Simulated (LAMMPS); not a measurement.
System: Al, space group Fm-3m (No. 225).

Input file:
```
units metal
atom_style atomic
boundary p p p
atom_modify map array
read_data data.Al
pair_style eam/alloy
pair_coeff * * Al.eam.alloy Al
neighbor 2.0 bin
neigh_modify every 1 delay 0 check yes one 10000 page 200000
thermo_style custom step temp pe ke etotal press pxx pyy pzz pyz pxz pxy lx ly lz xy xz yz fmax
thermo_modify norm no format float %.10g
thermo 1
dump d all custom 1 dump.txt id type xsu ysu zsu fx fy fz
dump_modify d sort id format float %.9g
run 0
undump d
thermo 0
thermo_style custom step pe press vol pxx pyy pzz pyz pxz pxy fmax
thermo_modify norm no format float %.10g
change_box all x scale 0.979586108716 y scale 0.979586108716 z scale 0.979586108716 xy final $(xy*0.979586108716) xz final $(xz*0.979586108716) yz final $(yz*0.979586108716) remap units box
run 0
print "eos $(vol/atoms:%.8f) $(pe/atoms:%.9f) $(press:%.4f)"
change_box all x scale 1.007042485551 y scale 1.007042485551 z scale 1.007042485551 xy final $(xy*1.007042485551) xz final $(xz*1.007042485551) yz final $(yz*1.007042485551) remap units box
run 0
print "eos $(vol/atoms:%.8f) $(pe/atoms:%.9f) $(press:%.4f)"
change_box all x scale 1.006896769663 y scale 1.006896769663 z scale 1.006896769663 xy final $(xy*1.006896769663) xz final $(xz*1.006896769663) yz final $(yz*1.006896769663) remap units box
run 0
print "eos $(vol/atoms:%.8f) $(pe/atoms:%.9f) $(press:%.4f)"
change_box all x scale 1.006756961724 y scale 1.006756961724 z scale 1.006756961724 xy final $(xy*1.006756961724) xz final $(xz*1.006756961724) yz final $(yz*1.006756961724) remap units box
run 0
print "eos $(vol/atoms:%.8f) $(pe/atoms:%.9f) $(press:%.4f)"
change_box all x scale 1.006622709560 y scale 1.006622709560 z scale 1.006622709560 xy final $(xy*1.006622709560) xz final $(xz*1.006622709560) yz final $(yz*1.006622709560) remap units box
run 0
print "eos $(vol/atoms:%.8f) $(pe/atoms:%.9f) $(press:%.4f)"
change_box all x scale 1.006493688448 y scale 1.006493688448 z scale 1.006493688448 xy final $(xy*1.006493688448) xz final $(xz*1.006493688448) yz final $(yz*1.006493688448) remap units box
run 0
print "eos $(vol/atoms:%.8f) $(pe/atoms:%.9f) $(press:%.4f)"
change_box all x scale 1.006369598483 y scale 1.006369598483 z scale 1.006369598483 xy final $(xy*1.006369598483) xz final $(xz*1.006369598483) yz final $(yz*1.006369598483) remap units box
run 0
print "eos $(vol/atoms:%.8f) $(pe/atoms:%.9f) $(press:%.4f)"
```

Run as:
```bash
python create_eam.py -n Al
lmp -in in.lammps -log none -nocite
```

Computed with LAMMPS 22 Jul 2025 update 4: interatomic potential or force field; energies at scaled volumes of the given cell, shape and fractions fixed unless a setting frees them, counted from the fit's minimum, third-order Birch-Murnaghan fit.

```tsv
setting	value
method	EAM
potentials	Zhou04_create_eam
```

What does the calculation give for the energy and pressure against volume? The volume takes the values 15.61, 15.94, 16.27, 16.60, 16.93, 17.27, 17.60 Å³/atom.

A third-order Birch–Murnaghan fit gives V0 = 16.61 Å³/atom, B0 = 73.4 GPa and B′ = 3.6. The energy is 15.26 meV/atom at volume 15.61 Å³/atom and 12.28 meV/atom at 17.60 Å³/atom; the lowest computed point is at volume 16.60 Å³/atom (−0.06 meV/atom). The pressure falls from 4.96 GPa at volume 15.61 Å³/atom to −3.71 GPa at 17.60 Å³/atom, and changes sign near 16.61 Å³/atom.

```csv
volume (Å³/atom),energy (meV/atom),pressure (GPa)
15.61,15.26,4.96
15.94,6.71,3.29
16.27,1.63,1.62
16.60,-0.06,0.03
16.93,1.41,-1.40
17.27,5.65,-2.66
17.60,12.28,-3.71
```

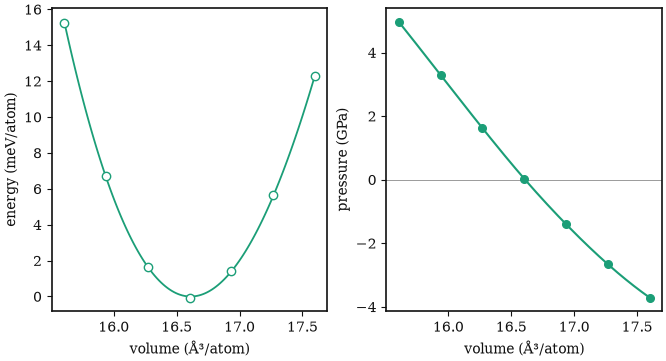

Cost: the LAMMPS run behind this took 0.12 s of wall time on one thread of Arm Neoverse V2. The host was shared, so the time is rough.
